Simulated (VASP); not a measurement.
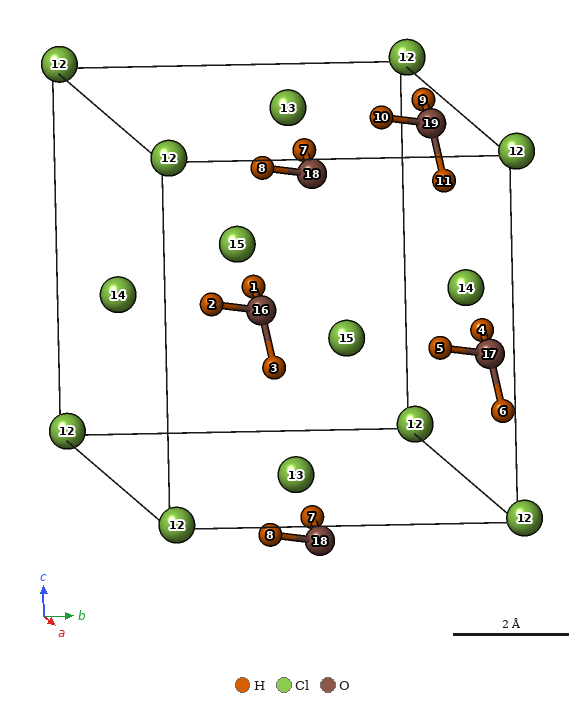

The structure as given in the input (ball-and-stick view of the cell of the calculation, seen slightly off an axis; atoms are numbered from 1 in the order of the input).

# Molecular dynamics of H11Cl4O4 (charge −1) (part 1 of 9)

System: H11Cl4O4 (defect cell, 19 atoms in the cell, total charge −1).
Method: Kohn-Sham DFT of a periodic cell, PBE, VASP PAW PBE potentials, recommended, no spin polarisation (VASP 6.6.1).

The structure derives from a Materials Project entry. It belongs to a series of runs on one base structure; here: dynamics from the start.

INCAR:
```
SYSTEM = H11Cl4O4
  PREC = Accurate
  ENCUT = 520
  EDIFF = 1E-5
  ISMEAR = -1
  SIGMA = 0.05
  LREAL = Auto
  LASPH = .True.
  NELM = 100
  ALGO = Normal
  ISIF = 2
  LWAVE = .False.
  LCHARG = .False.
  GGA = PE
  NELECT = 64.0
  IBRION = 0
  NSW = 40
  POTIM = 0.75
  TEBEG = 900.0
  TEEND = 900.0
  ISYM = 0
  NELMIN = 4
  RANDOM_SEED = 891576 0 0
  MDALGO = 2
  SMASS = 0
```

KPOINTS:
```
regular mesh
0
Gamma
  2 2 2
  0 0 0
```

POSCAR:
```
H11Cl4O4
1.0
   -4.7818700000     -2.7608140000      3.4831940000
    4.7818700000     -2.7608140000      3.4831940000
    0.0000000000      5.5216280000      3.4831940000
H Cl O
11 4 4
Direct
    0.2967664000      0.4725667000      0.4725667000
    0.4725667000      0.2967664000      0.4725667000
    0.4725667000      0.4725667000      0.2967664000
    0.7967664000      0.9725667000      0.4725667000
    0.9725667000      0.7967664000      0.4725667000
    0.9725667000      0.9725667000      0.2967664000
    0.7967664000      0.4725667000      0.9725667000
    0.9725667000      0.2967664000      0.9725667000
    0.2967664000      0.9725667000      0.9725667000
    0.4725667000      0.7967664000      0.9725667000
    0.4725667000      0.9725667000      0.7967664000
    0.0153150000      0.0153150000      0.0153150000
    0.5153150000      0.5153150000      0.0153150000
    0.5153150000      0.0153150000      0.5153150000
    0.0153150000      0.5153150000      0.5153150000
    0.4467862000      0.4467862000      0.4467862000
    0.9467862000      0.9467862000      0.4467862000
    0.9467862000      0.4467862000      0.9467862000
    0.4467862000      0.9467862000      0.9467862000
```

Command:
```bash
cat potpaw_PBE.64/H/POTCAR potpaw_PBE.64/Cl/POTCAR potpaw_PBE.64/O/POTCAR > POTCAR
mpirun -np 1 vasp_std > vasp.out
```

OSZICAR:
```
N       E                     dE             d eps       ncg     rms          rms(c)
DAV:   1     0.437104974804E+03    0.43710E+03   -0.28575E+04   672   0.129E+03
DAV:   2    -0.411317593437E+02   -0.47824E+03   -0.46278E+03   880   0.280E+02
DAV:   3    -0.867602978906E+02   -0.45629E+02   -0.45463E+02   822   0.961E+01
DAV:   4    -0.875194327391E+02   -0.75913E+00   -0.75793E+00   830   0.139E+01
DAV:   5    -0.875387978402E+02   -0.19365E-01   -0.19354E-01   832   0.212E+00    0.149E+01
DAV:   6    -0.815105024623E+02    0.60283E+01   -0.22730E+01   832   0.221E+01    0.685E+00
DAV:   7    -0.813663355365E+02    0.14417E+00   -0.14381E+00   848   0.529E+00    0.449E+00
DAV:   8    -0.812710026643E+02    0.95333E-01   -0.45676E-01   840   0.325E+00    0.113E+00
DAV:   9    -0.812541497755E+02    0.16853E-01   -0.72910E-02   960   0.156E+00    0.446E-01
DAV:  10    -0.812540133246E+02    0.13645E-03   -0.29001E-02   832   0.781E-01    0.249E-01
DAV:  11    -0.812538650769E+02    0.14825E-03   -0.13905E-03   832   0.206E-01    0.161E-01
DAV:  12    -0.812535719380E+02    0.29314E-03   -0.31566E-03   952   0.315E-01    0.465E-02
DAV:  13    -0.812536178894E+02   -0.45951E-04   -0.40164E-04   824   0.910E-02    0.296E-02
DAV:  14    -0.812536351296E+02   -0.17240E-04   -0.31014E-05   792   0.280E-02    0.184E-02
DAV:  15    -0.812536418611E+02   -0.67316E-05   -0.98652E-06   568   0.194E-02
      1 T=   893. E= -.79175802E+02 F= -.81253642E+02 E0= -.81253642E+02  EK= 0.20778E+01 SP= 0.00E+00 SK= 0.00E+00
       N       E                     dE             d eps       ncg     rms          rms(c)
DAV:   1    -0.811068585593E+02    0.14678E+00   -0.62699E+00   744   0.133E+01    0.745E-01
DAV:   2    -0.811245850736E+02   -0.17727E-01   -0.19608E-01   824   0.216E+00    0.503E-01
DAV:   3    -0.811229203061E+02    0.16648E-02   -0.50759E-03   848   0.400E-01    0.312E-01
DAV:   4    -0.811226518016E+02    0.26850E-03   -0.49131E-03   824   0.364E-01    0.951E-02
DAV:   5    -0.811225666342E+02    0.85167E-04   -0.78339E-04   920   0.173E-01    0.416E-02
DAV:   6    -0.811225728700E+02   -0.62358E-05   -0.16552E-04   848   0.649E-02    0.215E-02
DAV:   7    -0.811225712959E+02    0.15741E-05   -0.19572E-05   696   0.256E-02
      2 T=   845. E= -.79157029E+02 F= -.81122571E+02 E0= -.81122571E+02  EK= 0.19659E+01 SP= -.35E-03 SK= 0.48E-05
       N       E                     dE             d eps       ncg     rms          rms(c)
DAV:   1    -0.809115885301E+02    0.21098E+00   -0.23275E-01   706   0.423E+00    0.260E-01
DAV:   2    -0.809161767335E+02   -0.45882E-02   -0.51460E-02   816   0.119E+00    0.161E-01
DAV:   3    -0.809160810828E+02    0.95651E-04   -0.76121E-04   816   0.144E-01    0.106E-01
DAV:   4    -0.809160413369E+02    0.39746E-04   -0.13751E-04   872   0.687E-02    0.503E-02
DAV:   5    -0.809160314792E+02    0.98577E-05   -0.56820E-05   832   0.411E-02
      3 T=   760. E= -.79151122E+02 F= -.80916031E+02 E0= -.80916031E+02  EK= 0.17682E+01 SP= -.36E-02 SK= 0.32E-03
       N       E                     dE             d eps       ncg     rms          rms(c)
DAV:   1    -0.807289299537E+02    0.18711E+00   -0.68298E-02   778   0.299E+00    0.179E-01
DAV:   2    -0.807309435481E+02   -0.20136E-02   -0.23229E-02   784   0.793E-01    0.984E-02
DAV:   3    -0.807308981917E+02    0.45356E-04   -0.29996E-04   832   0.962E-02    0.618E-02
DAV:   4    -0.807308751568E+02    0.23035E-04   -0.91437E-05   816   0.571E-02    0.236E-02
DAV:   5    -0.807308732160E+02    0.19408E-05   -0.19348E-05   704   0.271E-02
      4 T=   687. E= -.79145009E+02 F= -.80730873E+02 E0= -.80730873E+02  EK= 0.15978E+01 SP= -.14E-01 SK= 0.24E-02
       N       E                     dE             d eps       ncg     rms          rms(c)
DAV:   1    -0.806545501134E+02    0.76325E-01   -0.46554E-02   820   0.276E+00    0.150E-01
DAV:   2    -0.806562622419E+02   -0.17121E-02   -0.18933E-02   776   0.703E-01    0.920E-02
DAV:   3    -0.806562229127E+02    0.39329E-04   -0.23117E-04   856   0.828E-02    0.624E-02
DAV:   4    -0.806561991170E+02    0.23796E-04   -0.85717E-05   824   0.564E-02    0.249E-02
DAV:   5    -0.806561969988E+02    0.21182E-05   -0.27467E-05   832   0.280E-02
      5 T=   661. E= -.79147249E+02 F= -.80656197E+02 E0= -.80656197E+02  EK= 0.15377E+01 SP= -.37E-01 SK= 0.82E-02
       N       E                     dE             d eps       ncg     rms          rms(c)
DAV:   1    -0.806605687347E+02   -0.43696E-02   -0.25438E-02   826   0.280E+00    0.122E-01
DAV:   2    -0.806626241754E+02   -0.20554E-02   -0.21471E-02   816   0.720E-01    0.844E-02
DAV:   3    -0.806625970832E+02    0.27092E-04   -0.17558E-04   816   0.678E-02    0.639E-02
DAV:   4    -0.806625675455E+02    0.29538E-04   -0.97639E-05   824   0.529E-02    0.234E-02
DAV:   5    -0.806625676978E+02   -0.15233E-06   -0.27901E-05   800   0.242E-02
      6 T=   672. E= -.79154592E+02 F= -.80662568E+02 E0= -.80662568E+02  EK= 0.15632E+01 SP= -.72E-01 SK= 0.17E-01
       N       E                     dE             d eps       ncg     rms          rms(c)
DAV:   1    -0.806417600067E+02    0.20808E-01   -0.41948E-02   756   0.328E+00    0.164E-01
DAV:   2    -0.806448363790E+02   -0.30764E-02   -0.33657E-02   766   0.904E-01    0.114E-01
DAV:   3    -0.806447884534E+02    0.47926E-04   -0.32436E-04   824   0.897E-02    0.844E-02
DAV:   4    -0.806447408686E+02    0.47585E-04   -0.15973E-04   822   0.713E-02    0.332E-02
DAV:   5    -0.806447391017E+02    0.17669E-05   -0.40572E-05   808   0.311E-02
      7 T=   678. E= -.79159151E+02 F= -.80644739E+02 E0= -.80644739E+02  EK= 0.15777E+01 SP= -.12E+00 SK= 0.29E-01
       N       E                     dE             d eps       ncg     rms          rms(c)
DAV:   1    -0.805387025517E+02    0.10604E+00   -0.46287E-02   754   0.350E+00    0.163E-01
DAV:   2    -0.805421389795E+02   -0.34364E-02   -0.37519E-02   768   0.962E-01    0.117E-01
DAV:   3    -0.805420777350E+02    0.61244E-04   -0.35882E-04   824   0.999E-02    0.859E-02
DAV:   4    -0.805420211003E+02    0.56635E-04   -0.18250E-04   816   0.786E-02    0.340E-02
DAV:   5    -0.805420182160E+02    0.28843E-05   -0.43812E-05   832   0.343E-02
      8 T=   655. E= -.79157056E+02 F= -.80542018E+02 E0= -.80542018E+02  EK= 0.15230E+01 SP= -.18E+00 SK= 0.44E-01
       N       E                     dE             d eps       ncg     rms          rms(c)
DAV:   1    -0.804043269897E+02    0.13769E+00   -0.71100E-02   764   0.339E+00    0.185E-01
DAV:   2    -0.804073549848E+02   -0.30280E-02   -0.34258E-02   776   0.912E-01    0.123E-01
DAV:   3    -0.804072635500E+02    0.91435E-04   -0.45114E-04   824   0.115E-01    0.800E-02
DAV:   4    -0.804072193143E+02    0.44236E-04   -0.16707E-04   824   0.775E-02    0.344E-02
DAV:   5    -0.804072155652E+02    0.37491E-05   -0.38708E-05   816   0.336E-02
      9 T=   624. E= -.79146808E+02 F= -.80407216E+02 E0= -.80407216E+02  EK= 0.14517E+01 SP= -.26E+00 SK= 0.65E-01
       N       E                     dE             d eps       ncg     rms          rms(c)
DAV:   1    -0.803839954269E+02    0.23224E-01   -0.78922E-02   738   0.351E+00    0.209E-01
DAV:   2    -0.803865963354E+02   -0.26009E-02   -0.30925E-02   792   0.882E-01    0.145E-01
DAV:   3    -0.803864473671E+02    0.14897E-03   -0.59109E-04   828   0.137E-01    0.877E-02
DAV:   4    -0.803864075461E+02    0.39821E-04   -0.18519E-04   832   0.787E-02    0.363E-02
DAV:   5    -0.803864045985E+02    0.29476E-05   -0.44638E-05   830   0.347E-02
     10 T=   642. E= -.79146078E+02 F= -.80386405E+02 E0= -.80386405E+02  EK= 0.14941E+01 SP= -.35E+00 SK= 0.92E-01
       N       E                     dE             d eps       ncg     rms          rms(c)
DAV:   1    -0.804788239235E+02   -0.92416E-01   -0.18668E-02   740   0.303E+00    0.109E-01
DAV:   2    -0.804806619197E+02   -0.18380E-02   -0.19469E-02   756   0.719E-01    0.783E-02
DAV:   3    -0.804806283900E+02    0.33530E-04   -0.19028E-04   836   0.746E-02    0.534E-02
DAV:   4    -0.804806117246E+02    0.16665E-04   -0.78500E-05   832   0.501E-02    0.216E-02
DAV:   5    -0.804806110362E+02    0.68841E-06   -0.11191E-05   702   0.199E-02
     11 T=   712. E= -.79157388E+02 F= -.80480611E+02 E0= -.80480611E+02  EK= 0.16555E+01 SP= -.45E+00 SK= 0.12E+00
       N       E                     dE             d eps       ncg     rms          rms(c)
DAV:   1    -0.805325087433E+02   -0.51897E-01   -0.51666E-02   742   0.307E+00    0.183E-01
DAV:   2    -0.805346554831E+02   -0.21467E-02   -0.25073E-02   792   0.825E-01    0.104E-01
DAV:   3    -0.805345873356E+02    0.68148E-04   -0.59975E-04   824   0.115E-01    0.567E-02
DAV:   4    -0.805345825510E+02    0.47846E-05   -0.48864E-05   832   0.383E-02
     12 T=   775. E= -.79160446E+02 F= -.80534583E+02 E0= -.80534583E+02  EK= 0.18024E+01 SP= -.56E+00 SK= 0.14E+00
       N       E                     dE             d eps       ncg     rms          rms(c)
DAV:   1    -0.805013781256E+02    0.33209E-01   -0.74629E-02   718   0.310E+00    0.204E-01
DAV:   2    -0.805039472449E+02   -0.25691E-02   -0.30289E-02   808   0.872E-01    0.122E-01
DAV:   3    -0.805038797394E+02    0.67506E-04   -0.61996E-04   832   0.116E-01    0.760E-02
DAV:   4    -0.805038642588E+02    0.15481E-04   -0.74699E-05   832   0.478E-02    0.419E-02
DAV:   5    -0.805038602578E+02    0.40009E-05   -0.39152E-05   832   0.334E-02
     13 T=   810. E= -.79155563E+02 F= -.80503860E+02 E0= -.80503860E+02  EK= 0.18846E+01 SP= -.68E+00 SK= 0.15E+00
       N       E                     dE             d eps       ncg     rms          rms(c)
DAV:   1    -0.804602023450E+02    0.43662E-01   -0.51849E-02   766   0.303E+00    0.154E-01
DAV:   2    -0.804631517295E+02   -0.29494E-02   -0.30848E-02   768   0.857E-01    0.111E-01
DAV:   3    -0.804631180162E+02    0.33713E-04   -0.27681E-04   848   0.899E-02    0.843E-02
DAV:   4    -0.804630844125E+02    0.33604E-04   -0.12280E-04   824   0.620E-02    0.364E-02
DAV:   5    -0.804630854713E+02   -0.10587E-05   -0.42554E-05   832   0.337E-02
     14 T=   844. E= -.79151553E+02 F= -.80463085E+02 E0= -.80463085E+02  EK= 0.19640E+01 SP= -.81E+00 SK= 0.16E+00
       N       E                     dE             d eps       ncg     rms          rms(c)
DAV:   1    -0.804720177842E+02   -0.89334E-02   -0.33996E-02   760   0.304E+00    0.121E-01
DAV:   2    -0.804744835656E+02   -0.24658E-02   -0.25849E-02   816   0.811E-01    0.982E-02
DAV:   3    -0.804744500004E+02    0.33565E-04   -0.24785E-04   840   0.847E-02    0.739E-02
DAV:   4    -0.804744197250E+02    0.30275E-04   -0.99110E-05   840   0.554E-02    0.360E-02
DAV:   5    -0.804744179936E+02    0.17314E-05   -0.28777E-05   816   0.298E-02
     15 T=   902. E= -.79152349E+02 F= -.80474418E+02 E0= -.80474418E+02  EK= 0.20995E+01 SP= -.94E+00 SK= 0.16E+00
       N       E                     dE             d eps       ncg     rms          rms(c)
DAV:   1    -0.805275173951E+02   -0.53098E-01   -0.31070E-02   742   0.326E+00    0.107E-01
DAV:   2    -0.805299153680E+02   -0.23980E-02   -0.25100E-02   822   0.827E-01    0.868E-02
DAV:   3    -0.805298854198E+02    0.29948E-04   -0.23039E-04   848   0.811E-02    0.648E-02
DAV:   4    -0.805298574628E+02    0.27957E-04   -0.84163E-05   824   0.486E-02    0.306E-02
DAV:   5    -0.805298553569E+02    0.21059E-05   -0.23469E-05   768   0.271E-02
     16 T=   982. E= -.79156750E+02 F= -.80529855E+02 E0= -.80529855E+02  EK= 0.22852E+01 SP= -.11E+01 SK= 0.16E+00
       N       E                     dE             d eps       ncg     rms          rms(c)
DAV:   1    -0.805692362468E+02   -0.39379E-01   -0.31278E-02   730   0.369E+00    0.135E-01
DAV:   2    -0.805722423507E+02   -0.30061E-02   -0.32215E-02   808   0.931E-01    0.101E-01
DAV:   3    -0.805721821084E+02    0.60242E-04   -0.29568E-04   824   0.963E-02    0.737E-02
DAV:   4    -0.805721407342E+02    0.41374E-04   -0.20429E-04   824   0.759E-02    0.302E-02
DAV:   5    -0.805721394049E+02    0.13292E-05   -0.22690E-05   768   0.260E-02
     17 T=  1059. E= -.79162144E+02 F= -.80572139E+02 E0= -.80572139E+02  EK= 0.24629E+01 SP= -.12E+01 SK= 0.14E+00
       N       E                     dE             d eps       ncg     rms          rms(c)
DAV:   1    -0.805341324838E+02    0.38008E-01   -0.37735E-02   810   0.427E+00    0.154E-01
DAV:   2    -0.805379877103E+02   -0.38552E-02   -0.41680E-02   792   0.105E+00    0.122E-01
DAV:   3    -0.805378883173E+02    0.99393E-04   -0.38634E-04   824   0.111E-01    0.894E-02
DAV:   4    -0.805378228945E+02    0.65423E-04   -0.36073E-04   816   0.997E-02    0.373E-02
DAV:   5    -0.805378212651E+02    0.16294E-05   -0.33629E-05   816   0.305E-02
     18 T=  1101. E= -.79166438E+02 F= -.80537821E+02 E0= -.80537821E+02  EK= 0.25626E+01 SP= -.13E+01 SK= 0.11E+00
       N       E                     dE             d eps       ncg     rms          rms(c)
DAV:   1    -0.803869156390E+02    0.15091E+00   -0.48687E-02   940   0.445E+00    0.169E-01
DAV:   2    -0.803915774902E+02   -0.46619E-02   -0.50230E-02   752   0.110E+00    0.135E-01
DAV:   3    -0.803914935574E+02    0.83933E-04   -0.46571E-04   832   0.115E-01    0.102E-01
DAV:   4    -0.803914188937E+02    0.74664E-04   -0.43937E-04   816   0.107E-01    0.389E-02
DAV:   5    -0.803914183548E+02    0.53889E-06   -0.60029E-05   832   0.372E-02
     19 T=  1092. E= -.79167369E+02 F= -.80391418E+02 E0= -.80391418E+02  EK= 0.25412E+01 SP= -.14E+01 SK= 0.88E-01
       N       E                     dE             d eps       ncg     rms          rms(c)
DAV:   1    -0.801525500864E+02    0.23887E+00   -0.90823E-02   816   0.418E+00    0.219E-01
DAV:   2    -0.801576827795E+02   -0.51327E-02   -0.56454E-02   752   0.113E+00    0.147E-01
DAV:   3    -0.801575916844E+02    0.91095E-04   -0.60541E-04   832   0.130E-01    0.106E-01
DAV:   4    -0.801575257953E+02    0.65889E-04   -0.39969E-04   808   0.102E-01    0.378E-02
DAV:   5    -0.801575234175E+02    0.23778E-05   -0.56873E-05   832   0.370E-02
     20 T=  1040. E= -.79163262E+02 F= -.80157523E+02 E0= -.80157523E+02  EK= 0.24198E+01 SP= -.15E+01 SK= 0.70E-01
       N       E                     dE             d eps       ncg     rms          rms(c)
DAV:   1    -0.799228664747E+02    0.23466E+00   -0.12823E-01   772   0.407E+00    0.243E-01
DAV:   2    -0.799272822525E+02   -0.44158E-02   -0.49367E-02   790   0.107E+00    0.156E-01
DAV:   3    -0.799271649699E+02    0.11728E-03   -0.69768E-04   832   0.140E-01    0.103E-01
DAV:   4    -0.799271190649E+02    0.45905E-04   -0.21519E-04   816   0.804E-02    0.425E-02
DAV:   5    -0.799271184739E+02    0.59105E-06   -0.55475E-05   832   0.394E-02
     21 T=   982. E= -.79159169E+02 F= -.79927118E+02 E0= -.79927118E+02  EK= 0.22857E+01 SP= -.16E+01 SK= 0.59E-01
       N       E                     dE             d eps       ncg     rms          rms(c)
DAV:   1    -0.797893081637E+02    0.13781E+00   -0.13938E-01   768   0.378E+00    0.241E-01
DAV:   2    -0.797934220584E+02   -0.41139E-02   -0.46068E-02   800   0.101E+00    0.148E-01
DAV:   3    -0.797933424636E+02    0.79595E-04   -0.55811E-04   822   0.122E-01    0.970E-02
DAV:   4    -0.797933020156E+02    0.40448E-04   -0.14698E-04   816   0.677E-02    0.313E-02
DAV:   5    -0.797933052181E+02   -0.32025E-05   -0.43188E-05   814   0.312E-02
     22 T=   963. E= -.79153298E+02 F= -.79793305E+02 E0= -.79793305E+02  EK= 0.22398E+01 SP= -.17E+01 SK= 0.52E-01
       N       E                     dE             d eps       ncg     rms          rms(c)
DAV:   1    -0.798386092423E+02   -0.45307E-01   -0.23908E-01   736   0.401E+00    0.329E-01
DAV:   2    -0.798424188812E+02   -0.38096E-02   -0.51108E-02   792   0.108E+00    0.196E-01
DAV:   3    -0.798421963918E+02    0.22249E-03   -0.16125E-03   824   0.187E-01    0.109E-01
DAV:   4    -0.798421496475E+02    0.46744E-04   -0.18661E-04   824   0.697E-02    0.532E-02
DAV:   5    -0.798421389672E+02    0.10680E-04   -0.65589E-05   816   0.410E-02    0.102E-02
DAV:   6    -0.798421394478E+02   -0.48065E-06   -0.17394E-05   752   0.186E-02
```

The PBE dynamics run behind this (19 atoms in its input) took 25 min of wall time on one MPI rank of Intel Xeon Platinum 8559C (Emerald Rapids). The host was shared with other jobs, which can slow a run.
